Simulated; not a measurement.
# C₂H₄OZn: one molecule under many settings

Aim: run C₂H₄OZn under a spread of inputs, and see what each costs and gives.

The runs use an electronic-structure code, Gaussian basis; the settings change from run to run.

### Step 1. The relaxed structure

An earlier PBE0-D4 in a triple-zeta def2 set relaxation fixed the geometry.

8 atoms, charge 0, spin multiplicity 1.

Atoms are counted from 1 here; the program's logs count them from 0.

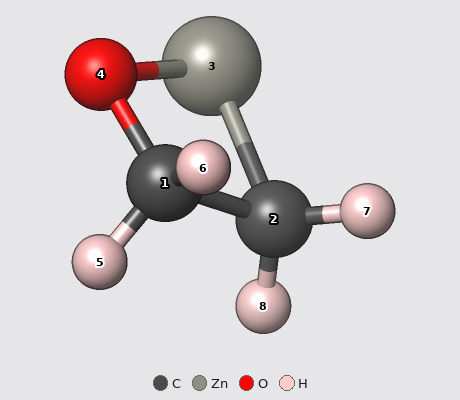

The geometry (carbon dark grey, zinc grey, oxygen red, hydrogen pink); atoms are numbered from 1 in the order of the file.

### Step 2. wB97X-V/pcseg-2

This run has atoms shaken by 0.03 Å.

in.yaml reads:

```yaml
crystal:
  periodic: [false, false, false]
  atoms:
    - {symbol: C, position_ang: [0.139814, 0.667096, -0.120565]}
    - {symbol: C, position_ang: [-0.211197, -0.677760, 0.564149]}
    - {symbol: Zn, position_ang: [0.045278, -1.250322, -1.373384]}
    - {symbol: O, position_ang: [0.360782, 0.567181, -1.547153]}
    - {symbol: H, position_ang: [-0.688983, 1.440499, 0.057494]}
    - {symbol: H, position_ang: [1.082435, 1.098165, 0.366987]}
    - {symbol: H, position_ang: [0.504527, -1.085810, 1.195252]}
    - {symbol: H, position_ang: [-1.234435, -0.762559, 0.947898]}
basis:
  gaussian: {orbitals: pcseg-2}
hamiltonian: {xc: {name: wB97X-V}}
output: {forces: true}
```

Launch:

```
dft run in.yaml --threads 2 --pin off --events-out ev --progress --plain --max-ram 4352MiB
```

Output (excerpt; [...] marks lines left out):

```text
Functional definition: wB97X-V
  name "wB97X-V"
  cite "Mardirossian & Head-Gordon, Phys. Chem. Chem. Phys. 16, 9904 (2014) doi:10.1039/C3CP54374A"
  cite "Becke, J. Chem. Phys. 107, 8554 (1997) doi:10.1063/1.475007"
  cite "Vydrov & Van Voorhis, J. Chem. Phys. 133, 244103 (2010) doi:10.1063/1.3521275"
[...]
      + integral(e_c_pw_opposite_spin*poly(b97_u_opposite, cos0, cos1)) + vv10(b, c)
1168 factors; their error is unknown
243 factors; integrals over basis functions are off by at most 8.2e-6 eV
[...]
mean field -52600.68427136 eV, -1933.0394929482 hartree, gradient 1.7e-5 eV, S^2 0.000000; 0 other end points of the search recorded, 0 dependent functions left out
[...]
reference -52600.68426922 eV, -1933.0394928695 hartree; 27, 27 occupied and 175, 175 virtual orbitals, 1168 factors
Total energy: -52600.68426922 eV, -1933.0394928695 hartree
Atom 0 at     0.139814     0.667096    -0.120565 Å, force     0.286950     1.983952     0.688470 eV/Å
Atom 1 at    -0.211197    -0.677760     0.564149 Å, force    -1.545803     0.489732    -2.046370 eV/Å
Atom 2 at     0.045278    -1.250322    -1.373384 Å, force    -0.156866    -0.033993     0.311101 eV/Å
Atom 3 at     0.360782     0.567181    -1.547153 Å, force    -0.070187    -0.196425     0.515035 eV/Å
Atom 4 at    -0.688983     1.440499     0.057494 Å, force     0.884378    -1.085842    -0.186145 eV/Å
Atom 5 at     1.082435     1.098165     0.366987 Å, force    -1.017267    -0.578519    -0.582754 eV/Å
Atom 6 at     0.504527    -1.085810     1.195252 Å, force     1.309208    -0.600052     1.341581 eV/Å
Atom 7 at    -1.234435    -0.762559     0.947898 Å, force     0.309587     0.021147    -0.040920 eV/Å
Dipole moment:    -0.100268    -0.762199    -0.032183 e Å
```

It took 12 s on 2 threads of Intel Xeon Platinum 8375C at 2.90GHz, shared host; peak memory 0.6 GiB.

Largest force 2.611 eV/Å, dipole 3.70 D.

### Step 3. PBE-QIDH/cc-pVTZ-DK

Options: the search for lower states set to off.

in.yaml reads:

```yaml
crystal:
  periodic: [false, false, false]
  atoms:
    - {symbol: C, position_ang: [0.141438, 0.691991, -0.130028]}
    - {symbol: C, position_ang: [-0.200624, -0.673810, 0.515371]}
    - {symbol: Zn, position_ang: [0.011764, -1.238025, -1.398078]}
    - {symbol: O, position_ang: [0.351475, 0.599237, -1.530961]}
    - {symbol: H, position_ang: [-0.688548, 1.384552, 0.070291]}
    - {symbol: H, position_ang: [1.049668, 1.082211, 0.351086]}
    - {symbol: H, position_ang: [0.541522, -1.075273, 1.202970]}
    - {symbol: H, position_ang: [-1.206686, -0.770892, 0.919349]}
basis:
  gaussian: {orbitals: cc-pVTZ-DK}
hamiltonian: {xc: {name: PBE-QIDH}}
scf: {lower_state_search: off}
```

Launched as before.

Output (excerpt; [...] marks lines left out):

```text
Functional definition: PBE-QIDH
  name "PBE-QIDH"
  cite "Brémond, Sancho-García, Pérez-Jiménez & Adamo, J. Chem. Phys. 141, 031101 (2014) doi:10.1063/1.4890314"
  cite "Perdew, Burke & Ernzerhof, Phys. Rev. Lett. 77, 3865 (1996) doi:10.1103/PhysRevLett.77.3865"
[...]
1346 factors; integrals over basis functions are off by at most 1.0e-3 eV
[...]
mean field -53026.63518161 eV, -1948.6929001798 hartree, gradient 2.0e-6 eV, S^2 0.000000; 0 other end points of the search recorded, 0 dependent functions left out
8 core orbitals not correlated: weight in the atoms' cores, before any rotation towards them, 1.000 or more for the frozen orbitals, at most 0.000 for the correlated occupied ones
reference -53026.63519547 eV, -1948.6929006891 hartree; 19, 19 occupied and 187, 187 virtual orbitals, 1346 factors
second order -44.89927666 eV of doubles, -0.00000000 eV of singles
Total energy: -53041.60162102 eV, -1949.2429066836 hartree
Relativity: scalar
Checks for a lower state left out: stability, starts, cluster_reference, orbital_swaps, neighbouring_geometries, increment
```

Wall time 6.5 s (2 threads of Intel Xeon Platinum 8375C at 2.90GHz, shared host); peak memory 0.53 GiB.

### Step 4. wB97X/6-31G

Options: charge +1, multiplicity 2, restricted open-shell orbitals, a point charge of 0.50 e beside it.

Changes to in.yaml since step 3:

```diff
@@ -12,4 +12,6 @@
 basis:
-  gaussian: {orbitals: cc-pVTZ-DK}
-hamiltonian: {xc: {name: PBE-QIDH}}
-scf: {lower_state_search: off}
+  gaussian: {orbitals: 6-31G, point_charges: [{charge: 0.50, position_ang: [5.163, 0.263, -0.257]}]}
+total_charge: 1
+magnetization: {spin_polarized: false, initial_magnetization: 1}
+hamiltonian: {xc: {name: wB97X}}
+output: {forces: true}
```

The command is unchanged.

Output (excerpt; [...] marks lines left out):

```text
Functional definition: wB97X
  name "wB97X"
  cite "Chai & Head-Gordon, J. Chem. Phys. 128, 084106 (2008) doi:10.1063/1.2834918"
  cite "Becke, J. Chem. Phys. 107, 8554 (1997) doi:10.1063/1.475007"
[...]
  # The coefficients of nought are those of the uniform gas.
[...]
      + exact_x_lr(omega)
[...]
      + integral(e_c_pw_opposite_spin*poly(b97_u_opposite, 1, cos1, cos2, cos3, cos4))
746 factors; integrals over basis functions are off by at most 2.6e-4 eV
219 factors; integrals over basis functions are off by at most 2.0e-5 eV
[...]
mean field -52584.04619405 eV, -1932.4280548848 hartree, gradient 2.9e-6 eV, S^2 0.750000; 2 other end points of the search recorded, 0 dependent functions left out
[...]
reference -52584.04616041 eV, -1932.4280536483 hartree; 27, 26 occupied and 37, 38 virtual orbitals, 746 factors
Total energy: -52584.04616041 eV, -1932.4280536483 hartree
Atom 0 at     0.141438     0.691991    -0.130028 Å, force    -0.454734    -0.198451     2.502352 eV/Å
Atom 1 at    -0.200624    -0.673810     0.515371 Å, force     0.269744    -0.119565    -1.430537 eV/Å
Atom 2 at     0.011764    -1.238025    -1.398078 Å, force    -0.795021    -2.902722     0.209518 eV/Å
Atom 3 at     0.351475     0.599237    -1.530961 Å, force     0.528197     1.921639    -0.434697 eV/Å
Atom 4 at    -0.688548     1.384552     0.070291 Å, force     0.197683     0.606018    -0.401134 eV/Å
Atom 5 at     1.049668     1.082211     0.351086 Å, force    -0.047887     0.561962    -0.325194 eV/Å
Atom 6 at     0.541522    -1.075273     1.202970 Å, force     0.085797     0.048345    -0.085937 eV/Å
Atom 7 at    -1.206686    -0.770892     0.919349 Å, force    -0.008937     0.041329    -0.052394 eV/Å
Dipole moment:    -0.153152    -0.200316    -0.020465 e Å
```

It took 17 s on 2 threads of Intel Xeon Platinum 8375C at 2.90GHz, shared host; peak memory 0.32 GiB.

Largest force 3.017 eV/Å.

### Step 5. PBE0-DH/6-31G

Set apart from the defaults: charge -1, multiplicity 2, atoms shaken by 0.03 Å.

in.yaml reads:

```yaml
crystal:
  periodic: [false, false, false]
  atoms:
    - {symbol: C, position_ang: [0.158922, 0.700610, -0.135832]}
    - {symbol: C, position_ang: [-0.242144, -0.653193, 0.536112]}
    - {symbol: Zn, position_ang: [0.034104, -1.281195, -1.397588]}
    - {symbol: O, position_ang: [0.377923, 0.607562, -1.518016]}
    - {symbol: H, position_ang: [-0.730413, 1.340758, 0.072566]}
    - {symbol: H, position_ang: [1.038113, 1.119891, 0.379324]}
    - {symbol: H, position_ang: [0.538392, -1.049086, 1.161434]}
    - {symbol: H, position_ang: [-1.131188, -0.748498, 0.922820]}
basis:
  gaussian: {orbitals: 6-31G}
total_charge: -1
magnetization: {spin_polarized: true, initial_magnetization: 1}
hamiltonian: {xc: {name: PBE0-DH}}
output: {forces: true}
```

Launched as before.

Output (excerpt; [...] marks lines left out):

```text
Functional definition: PBE0-DH
  name "PBE0-DH"
  cite "Brémond & Adamo, J. Chem. Phys. 135, 024106 (2011) doi:10.1063/1.3604569"
  cite "Perdew, Burke & Ernzerhof, Phys. Rev. Lett. 77, 3865 (1996) doi:10.1103/PhysRevLett.77.3865"
[...]
746 factors; integrals over basis functions are off by at most 2.6e-4 eV
[...]
mean field -52576.52187252 eV, -1932.1515411687 hartree, gradient 2.3e-6 eV, S^2 0.756816; 0 other end points of the search recorded, 0 dependent functions left out
8 core orbitals not correlated: weight in the atoms' cores, before any rotation towards them, 1.000 or more for the frozen orbitals, at most 0.000 for the correlated occupied ones
reference -52576.52189301 eV, -1932.1515419217 hartree; 20, 19 occupied and 36, 37 virtual orbitals, 746 factors
second order -19.65815021 eV of doubles, -0.00000000 eV of singles
[...]
Total energy: -52578.97916179 eV, -1932.2418448836 hartree
Atom 0 at     0.158922     0.700610    -0.135832 Å, force    -1.447060     0.265853     1.832908 eV/Å
Atom 1 at    -0.242144    -0.653193     0.536112 Å, force     5.667031     0.531668    -3.387622 eV/Å
Atom 2 at     0.034104    -1.281195    -1.397588 Å, force    -0.143052    -0.705023    -0.402291 eV/Å
Atom 3 at     0.377923     0.607562    -1.518016 Å, force     0.330924    -0.241370    -0.941062 eV/Å
Atom 4 at    -0.730413     1.340758     0.072566 Å, force     0.499500     0.435421    -0.023532 eV/Å
Atom 5 at     1.038113     1.119891     0.379324 Å, force    -0.073027     0.170359     0.086271 eV/Å
Atom 6 at     0.538392    -1.049086     1.161434 Å, force     0.311857    -0.235033     0.546476 eV/Å
Atom 7 at    -1.131188    -0.748498     0.922820 Å, force    -5.146173    -0.221876     2.288852 eV/Å
Dipole moment:    -0.088542    -0.013019     0.487698 e Å
```

Run time: 6 s. Hardware: 2 threads of Intel Xeon Platinum 8375C at 2.90GHz, shared host.

Largest force 6.624 eV/Å, ⟨S²⟩ 0.757.

### Step 6. BHLYP/pcseg-2

This run has charge +1, multiplicity 2, restricted open-shell orbitals, density fitting with def2-universal-jkfit, a grid of angular degree 47, D3(BJ) with three-body dispersion, high accuracy.

in.yaml reads:

```yaml
crystal:
  periodic: [false, false, false]
  atoms:
    - {symbol: C, position_ang: [0.141438, 0.691991, -0.130028]}
    - {symbol: C, position_ang: [-0.200624, -0.673810, 0.515371]}
    - {symbol: Zn, position_ang: [0.011764, -1.238025, -1.398078]}
    - {symbol: O, position_ang: [0.351475, 0.599237, -1.530961]}
    - {symbol: H, position_ang: [-0.688548, 1.384552, 0.070291]}
    - {symbol: H, position_ang: [1.049668, 1.082211, 0.351086]}
    - {symbol: H, position_ang: [0.541522, -1.075273, 1.202970]}
    - {symbol: H, position_ang: [-1.206686, -0.770892, 0.919349]}
basis:
  gaussian: {orbitals: pcseg-2, fitting: {mean_field: def2-universal-jkfit}, final_grid: {core_spheres: 20, valence_spheres: 16, degree: 47}}
total_charge: 1
magnetization: {spin_polarized: false, initial_magnetization: 1}
hamiltonian: {xc: {name: BHLYP}, dispersion: d3bjatm}
accuracy: high
output: {forces: true}
```

The command is unchanged.

Output (excerpt; [...] marks lines left out):

```text
Functional definition: BHLYP
  name "BHLYP"
  cite "Becke, J. Chem. Phys. 98, 1372 (1993) doi:10.1063/1.464304"
  cite "Becke, Phys. Rev. A 38, 3098 (1988) doi:10.1103/PhysRevA.38.3098"
  cite "Lee, Yang & Parr, Phys. Rev. B 37, 785 (1988) doi:10.1103/PhysRevB.37.785"
[...]
563 factors; integrals over basis functions are off by at most 1.0e0 eV
[...]
mean field -52594.31558819 eV, -1932.8054481586 hartree, gradient 2.0e-8 eV, S^2 0.750000; 3 other end points of the search recorded, 0 dependent functions left out
[...]
reference -52594.31561460 eV, -1932.8054491290 hartree; 27, 26 occupied and 175, 176 virtual orbitals, 563 factors
Total energy: -52594.52537871 eV, -1932.8131578179 hartree
Atom 0 at     0.141438     0.691991    -0.130028 Å, force    -0.316806    -0.346145     1.568813 eV/Å
Atom 1 at    -0.200624    -0.673810     0.515371 Å, force     0.091139     0.062127    -0.497818 eV/Å
Atom 2 at     0.011764    -1.238025    -1.398078 Å, force    -0.521483    -3.013992    -0.012150 eV/Å
Atom 3 at     0.351475     0.599237    -1.530961 Å, force     0.307999     2.477496     0.761578 eV/Å
Atom 4 at    -0.688548     1.384552     0.070291 Å, force     0.479798     0.203060    -0.559603 eV/Å
Atom 5 at     1.049668     1.082211     0.351086 Å, force    -0.189334     0.319177    -0.668406 eV/Å
Atom 6 at     0.541522    -1.075273     1.202970 Å, force    -0.221291     0.201630    -0.343765 eV/Å
Atom 7 at    -1.206686    -0.770892     0.919349 Å, force     0.369978     0.096646    -0.248648 eV/Å
Dipole moment:    -0.005626    -0.067474    -0.034217 e Å
```

Wall time 22 s (2 threads of Intel Xeon Platinum 8375C at 2.90GHz, shared host); peak memory 0.57 GiB.

Largest force 3.059 eV/Å.

(Part 1 of 2 ends here.)
